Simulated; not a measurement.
# The substitutional impurity Cl_O in MgO (Fm-3m) at charge 0, part 2 of 2

One charge state (0) of a substitutional impurity in MgO (Fm-3m), run in a cell of 54 host atoms with 1 O taken out and 1 Cl put in.

Plane-wave PAW DFT, r2SCAN; relaxation and single points of a defect supercell.

So far: The structure; Geometry, r2SCAN.

## (2) Geometry, r2SCAN (continued)

Level of this step: plane-wave PAW DFT, r2SCAN; relaxation of all atoms of a defect supercell; PAW set soft_1.

Step by step:

```tsv
step	energy less that of the first step (eV)	largest force component (eV/Å)
1	0.0000	5.8731
2	-3.1608	1.7377
3	-3.4131	2.2134
4	-3.7267	0.0488
5	-3.7267	0.0489
6	-3.7274	0.0030
```

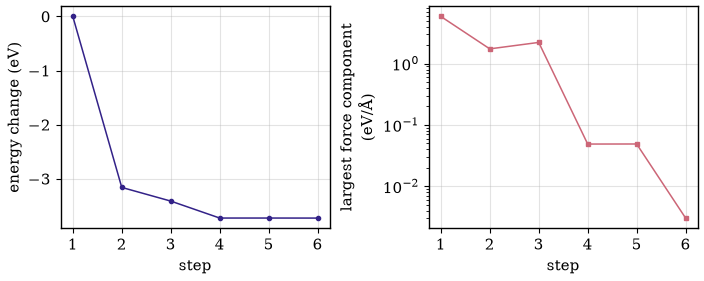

Energy and largest force along the relaxation.

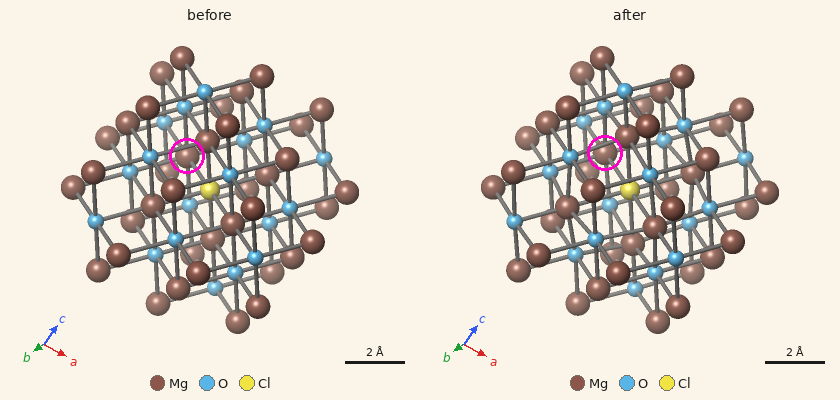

Before and after: the atoms that start within 5 Å of the centre. Mg35, which moves most, is ringed if it is among them.

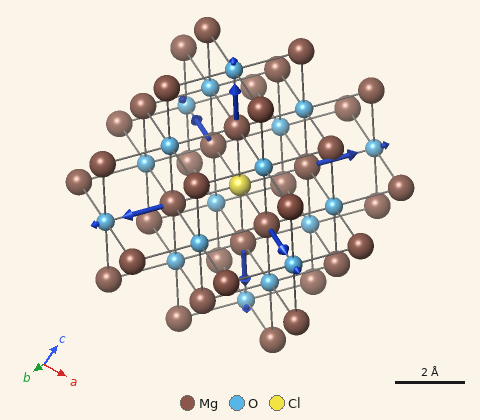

Displacements in the relaxation from the typed sites near the centre, exaggerated, the mean shift taken out; the longest in the cell stands for 0.21 Å.

The atoms that moved most (Å, from the sites as typed, ahead of the random displacement, the mean shift of all atoms taken out):

```tsv
atom	dx	dy	dz	length
Mg35	0.206	0.000	0.000	0.206
Mg47	0.000	0.206	0.000	0.206
Mg33	0.000	-0.206	0.000	0.206
Mg29	0.000	0.000	-0.206	0.206
Mg51	0.000	0.000	0.206	0.206
Mg45	-0.206	0.000	0.000	0.206
O18	0.042	0.000	0.000	0.042
O42	0.000	0.042	0.000	0.042
```

The largest force component ends at 0.0030 eV/Å, within the tolerance of 0.02 eV/Å. The energy fell by 3.73 eV, counted from the randomly displaced start.

Neighbours of Cl28 at the end:

```tsv
atom	distance (Å)
Mg51	2.310
Mg29	2.310
Mg33	2.310
Mg35	2.310
Mg45	2.310
Mg47	2.310
O34	2.972
O30	2.972
O26	2.972
O10	2.972
O22	2.972
O46	2.972
O12	2.973
O16	2.973
O24	2.973
O44	2.973
```

## (3) Levels and charges at this geometry

The relaxed structure is kept and the sampling changed to a 2×2×2 shifted mesh. This run also reports how far each state near the gap is spread, and the spin density at the nuclei.

The sampling is now a 2×2×2 shifted mesh.

Contents of q0_M1.point/input.yaml:

```yaml
crystal:
  checkpoint: "../q0_M1.relax.run"
  host: checkpoint
basis:
  ecutwfc: 500
  xc_grid: 2
hamiltonian:
  xc: r2scan
  pseudopotentials: { kind: paw, paw: { folder: soft_1 } }
kpoints:
  mp_grid: { grid: [2, 2, 2], shift: [0.5, 0.5, 0.5] }
magnetization:
  spin_polarized: true
  initial_magnetization: 1
  spin_locking: { lock_magnetization: hard }
scf:
  occupations: { method: fermi_dirac, width: 0.01 }
  max_iter: 100
output:
  forces: true
  eigenvalues: true
  charged_corrections:
    epsilon: 3.24
    static_epsilon: 10.37
    defect_position: [0.5, 0.5, 0.5]
  eigenstates: { localisation: true }
  populations: true
  efg: {}
checkpoint:
  read: "../q0_M1.relax.run"
  write: "../q0_M1.point.run"
  compress: false
  write_wavefunctions: false
  write_every: 100000
```

On the command line:

```
$ dft run input.yaml --threads 4 --pin off --max-ram 7536MiB --backend cpu --events-out ev --progress --plain --runs-dir out
```

Numbers of over 12 decimals in the logs are rounded to 6 here.

Output:

```text
[...]
Warning: at least one further symmetry operation maps every atom of the structure, as the run holds it, onto an atom to within 3.06e-5 (fractional), and is not used: no operation is sought that the atoms, as the run holds them, miss by more than 2.00e-5, [...]
[...]
crystal.checkpoint: the structure is that of <dir>, a `relax` run, at its step 6: its result, under r2scan at a charge of 0 e; 54 atoms read, 0 with a starting moment; crystal.structure_sha256 for this input is
[...]
Crystal: 54 atoms, lattice volume = 502.776 Å³
Basis set: ecut = 500 eV, 12675 PW (Γ), exchange–correlation on 144×144×144 points (8 copies of the dense FFT grid, shifted against one another)
Bands: 271, of which v1, the nominal top of the filled ones, is band 217 counted from 1 (216 counted from 0)
Symmetry: 1 space group operations
[...]
k-points: 4 of 8 (time reversal used)
[...]
Stability of the state it starts from, as read at its close in the collinear treatment: not read, because the mixer in use, unlike msr1, does not test its closes by its own steps (another_mixer); its run was given moments
Starting moments: Σ|m| = 1 μB on 54 of 54 sites; this step starts from the density that it was given
[...]
SCF iter   9: F=-67963.415104 eV  HF=-67963.415104 eV  |F-HF|=2.75e-9  |Δ(HF+E_count)|=   7.55e-9  Δρ=9.94e-7 (↑9.94e-7 ↓9.21e-7)  dr2=1.27e-8  dr2_τ=2.59e-10  dr2_m=1.16e-10  M=1.000 μB ∫|m|=1.015 μB  ethr=1.31e-11  ⟨swp⟩=3.0  Hψ=4587  notcnv=0
SCF 1 converged in 9 iterations: F = -67963.415104 eV  dr2 = 1.27e-8
[...]
this state was not tested for a lower state beside it, because the mixer in use, unlike msr1, does not test its closes by its own steps (another_mixer; see scf.mixing.algorithm and scf.lower_state_search)
SCF converged after 9 iterations
Magnetization: 1.0000 μB (217.0000 up, 216.0000 down)
Absolute magnetization: 1.0148 μB (∫|ρ↑−ρ↓|, with the PAW one-centre terms)
[...]
Per-site moments (μB) at R_I (Å): [(0.00378877, 0.850561), (0.012227, 0.866265), (0.00583451, 0.866265), [... 51 left out ...]
Free energy (F): -67963.415104 eV
[...]
Internal energy: -67963.415104 eV  (E = F + TS)
E sigma→0 (E₀):  -67963.415104 eV
Fermi energy:    14.594160 (↑ 15.325522, ↓ 11.042759) eV
[...]
--- Forces (eV/Å), atoms counted from 1 ---
  atom   1  Mg    -0.00069929     0.00055182     0.00006436
  atom   2  O     -0.00221186    -0.00084497    -0.00118633
  [... 9 atoms left out ...]
  atom  12  O     -0.00724793     0.00003226     0.00671648
  [... 3 atoms left out ...]
  atom  16  O     -0.00851363     0.00631516    -0.00038816
  [... 11 atoms left out ...]
  atom  28  Cl    -0.00130385     0.00101729    -0.00042031
  atom  29  Mg    -0.00177628    -0.00078007     0.01509230
  [... 3 atoms left out ...]
  atom  33  Mg    -0.00264020     0.01656232    -0.00254391
  atom  34  O      0.00592657    -0.00477791     0.00591786
  atom  35  Mg    -0.01778372     0.00209939     0.00109819
  [... 9 atoms left out ...]
  atom  45  Mg     0.01535331    -0.00081820    -0.00069704
  [... 1 atom left out ...]
  atom  47  Mg    -0.00021650    -0.01682053     0.00076123
  [... 3 atoms left out ...]
  atom  51  Mg     0.00043772     0.00197006    -0.01407697
  [... 3 atoms left out ...]
  max |Σ_I F_I| component: 5.46e-2 eV/Å
--- PAW observables at the nuclei: V_zz in 10²¹ V/m², potentials from the cell's mean, atoms counted from 1 ---
  [... 22 lines on atoms farther from the defect left out ...]
  atom  12  O  V_zz =    +0.975580   η = 0.2737   by run symmetry: allowed
            electrostatic potential = -624.649839 V   contact ρ = 2154.079356 e/Å³   contact ρ_s (e/Å³): all electrons +0.867049, valence +0.840790
  [... 6 lines on atoms farther from the defect left out ...]
  atom  16  O  V_zz =    +0.975666   η = 0.2742   by run symmetry: allowed
[...]
atom  28  Cl V_zz =    +0.108489   η = 0.0228   by run symmetry: allowed
[...]
atom  29  Mg V_zz =    -0.371580   η = 0.0510   by run symmetry: allowed
[...]
atom  33  Mg V_zz =    -0.372493   η = 0.0508   by run symmetry: allowed
[...]
atom  34  O  V_zz =    +0.899562   η = 0.2681   by run symmetry: allowed
[...]
atom  35  Mg V_zz =    -0.370323   η = 0.0510   by run symmetry: allowed
[...]
atom  45  Mg V_zz =    -0.370054   η = 0.0512   by run symmetry: allowed
[...]
atom  47  Mg V_zz =    -0.371475   η = 0.0515   by run symmetry: allowed
[...]
atom  51  Mg V_zz =    -0.370252   η = 0.0511   by run symmetry: allowed
[...]
--- Band table (eV; the first three rows and the last of 8) ---
[...]
[... further k-points left out ...]
--- Löwdin populations: 54 sites ---
  site symbol       q [e]    m [muB]
     0     Mg      8.4376     0.0161
     1      O      7.4314     0.0158
  [... 9 atoms left out ...]
    11      O      7.4316     0.0143
  [... 3 atoms left out ...]
    15      O      7.4316     0.0143
  [... 11 atoms left out ...]
    27     Cl      7.6591     0.0126
    28     Mg      8.4526     0.0180
  [... 3 atoms left out ...]
    32     Mg      8.4526     0.0180
    33      O      7.4316     0.0146
    34     Mg      8.4526     0.0180
  [... 9 atoms left out ...]
    44     Mg      8.4526     0.0180
  [... 1 atom left out ...]
    46     Mg      8.4526     0.0180
  [... 3 atoms left out ...]
    50     Mg      8.4526     0.0180
  [... 3 atoms left out ...]
  spilling = 0.008635 (of n_electrons = 433.000000)
```

The job ended after 2.4 min (4 threads of Arm Neoverse V2, shared host; peak memory 3.9 GiB).

Reading the cycles: dr2 is the Hartree energy of the density residual (eV), the measure of convergence; HF is the Harris–Foulkes estimate of the energy, which meets the free energy F at convergence.

Under r2SCAN at a 2×2×2 shifted mesh the largest force component on this structure is 0.02 eV/Å.

From eigenstates.tsv, first k-point; energies on the run's zero. The participation number counts the atoms that a state is spread over, of 54; bands count from 0.

```tsv
spin	band	energy (eV)	occupation	participation	largest share on	share
down	210	7.443	1.00	22.2	O48	0.07
down	211	7.509	1.00	29.2	O48	0.05
down	212	7.614	1.00	26.8	O10	0.05
down	213	7.614	1.00	26.8	O22	0.05
down	214	7.902	1.00	28.7	O2	0.04
down	215	7.902	1.00	28.7	O2	0.04
down	216	14.176	0.00	53.6	O2	0.02
down	217	15.970	0.00	48.9	Cl28	0.05
down	218	16.412	0.00	24.9	Cl28	0.15
down	219	16.413	0.00	24.9	Cl28	0.15
down	220	16.467	0.00	39.4	Cl28	0.08
up	211	7.481	1.00	29.2	O48	0.05
up	212	7.583	1.00	26.8	O10	0.05
up	213	7.583	1.00	26.8	O22	0.05
up	214	7.871	1.00	28.7	O2	0.04
up	215	7.871	1.00	28.7	O2	0.04
up	216	14.086	1.00	53.6	O2	0.02
up	217	15.892	0.00	49.8	Cl28	0.05
up	218	16.347	0.00	26.6	Cl28	0.14
up	219	16.347	0.00	26.6	Cl28	0.14
up	220	16.391	0.00	40.2	Cl28	0.08
up	221	16.756	0.00	41.7	Cl28	0.05
```

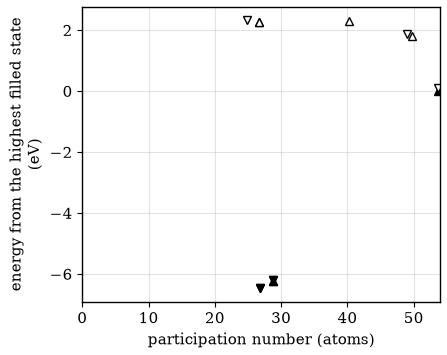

States next to the filling edge at the first k-point: energy against spread. Filled marks are occupied, open marks empty; triangles up and down are the spins.

Valence electrons by atom (Löwdin), nearest atoms first, with the excess over far atoms of the same element, which can also hold differences between inequivalent host sites (the log counts sites from 0):

```tsv
atom	distance from the centre (Å)	electrons	excess
Cl28	0.01	7.659	-
Mg35	2.30	8.453	-0.005
Mg33	2.31	8.453	-0.005
Mg51	2.31	8.453	-0.005
Mg29	2.31	8.453	-0.005
Mg47	2.31	8.453	-0.005
Mg45	2.32	8.453	-0.005
O16	2.96	7.432	-0.003
```

The atoms' spheres hold 0.45 of the 1 μB, none over 0.02 μB.

Contact couplings A = (2/3) μ0 ge μB gN μN ρs / (2S h), for each element's most abundant magnetic isotope:

```tsv
atom	isotope	distance from the centre (Å)	contact spin density (e/Å³)	A (MHz)
O54	17O	5.14	0.970	-87.2
O2	17O	5.15	0.970	-87.1
O36	17O	5.15	0.953	-85.6
O20	17O	5.15	0.953	-85.6
O4	17O	5.14	0.953	-85.6
O52	17O	5.15	0.953	-85.6
O48	17O	5.15	0.953	-85.6
O8	17O	5.15	0.953	-85.6
O14	17O	4.25	0.928	-83.4
O42	17O	4.25	0.928	-83.4
```

## (4) Summary of results

| Quantity | Value |
| --- | --- |
| charge | 0 |
| total moment | 1.00 μB, locked in the input |
| energy gained in the first finished relaxation of this state as set up | 3.73 eV, from the randomly displaced start |
| largest displacement from the ideal sites | 0.21 Å |
| neighbours of Cl28 | Mg 2.31, Mg 2.31, Mg 2.31, Mg 2.31, Mg 2.31, Mg 2.31 Å |
| move of Cl28 off its site | 0.00 Å |
| states at the filling edge | highest filled above lowest empty |

At charge 0 the cell relaxes by 3.73 eV from its start (a figure that depends in part on that start) in its first finished relaxation; after the last one (r2SCAN) atoms stand up to 0.21 Å from the ideal sites. The energy fell by 3.727 eV from the randomly displaced start; against the sites as typed, Mg35 ends farthest off, by 0.21 Å, once the mean shift is taken out. Under r2SCAN at a 2×2×2 shifted mesh, the highest filled level lies above the lowest empty one, over k-points or spin channels, under a smearing of 0.01 eV. Under r2SCAN the spin or a carrier reads as spread out; as far as it is, those hyperfine couplings shrink as the cell grows and aren't those of a centre alone. Limits: the images are only 8.9 Å apart; r2SCAN makes the gap too small and tends to spread out bound carriers.

[Logs are printed without paths, hosts, clocks, repeated set-up lines and the standing remarks that a program may print on its own settings, such as how far it seeks lower states.]

[Hosts, paths, dates, database ids (printed as entryN), source tags and the programs' standing remarks are cut or masked in the printed files.]

[A defect's name tells the site on which it was built; relaxed atoms can leave that site.]

[For some hosts the program warned that the k-mesh of the response run may be too coarse for force constants and the static dielectric constant; such warnings are not shown here.]
